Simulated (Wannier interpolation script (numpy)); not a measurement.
# Anomalous Hall conductivity of Co

Cobalt (Co) in the hexagonal space group P6₃/mmc; a = 2.507 Å and c = 4.070 Å. The ferromagnetic state has a spin moment of 3.30 μB a primitive cell. Bands with spin–orbit coupling from PBE in Quantum ESPRESSO were turned into Wannier functions on 6 × 6 × 4 k-points and interpolated to 108 × 108 × 72 for the sum, with Fermi occupations at 100 K. Moments lie along the c axis. The conductivity is counted along the magnetisation, which points against the majority spins.

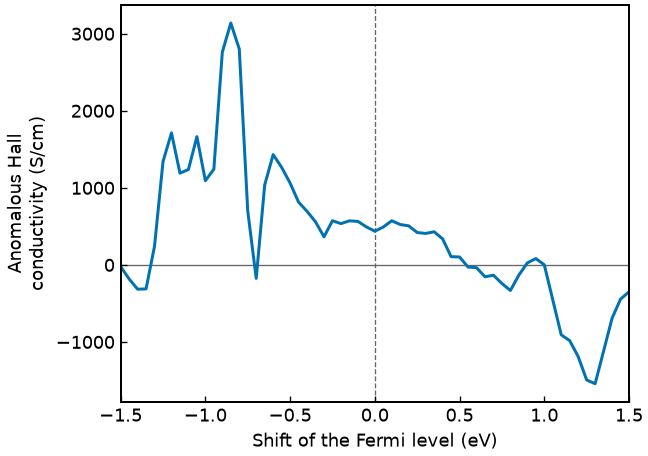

**What anomalous Hall conductivity does the plot give for the neutral crystal?** 436 S/cm.

**Where does the curve lie farthest from zero?** At −0.85 eV, where it reaches 3140 S/cm.

**Would a small change of filling matter?** Yes: within ±0.1 eV the value runs from 436 to 571 S/cm.

Other potentials or Wannier functions can move such values by a tenth or more. Small kinks in the curve can come from the finite mesh. About 480 S/cm is measured for hexagonal cobalt, as quoted by X. Wang and co-workers, arXiv:0708.0858 (2007), who compute 477 S/cm. The value here has the right sign and lies within a fifth of the measured one. Shifting the Fermi level leaves the bands as they are, which real doping does only roughly. Impurity scattering (skew scattering, side jump) isn't included.

Measured cost of this study's runs, whether or not they are used above (PBE, spin-orbit, Co, 2 atoms, cutoff 1115.7 eV), on shared hosts:

| program | run | k-mesh | hardware | wall time |
| --- | --- | --- | --- | --- |
| Quantum ESPRESSO's pw.x | SCF | 10×10×5 | 4 MPI ranks of Arm Neoverse V2 | 35 s |
| Quantum ESPRESSO's pw.x | states at fixed density | 6×6×4 | 4 MPI ranks of Arm Neoverse V2 | 6.2 min |
| Wannier interpolation script | sums over meshes up to 108×108×72 | 6×6×4 | 4 threads of Arm Neoverse V2 | 93 s |

Each time is that of one step. Some steps read the files of earlier runs, which need not all be listed here.
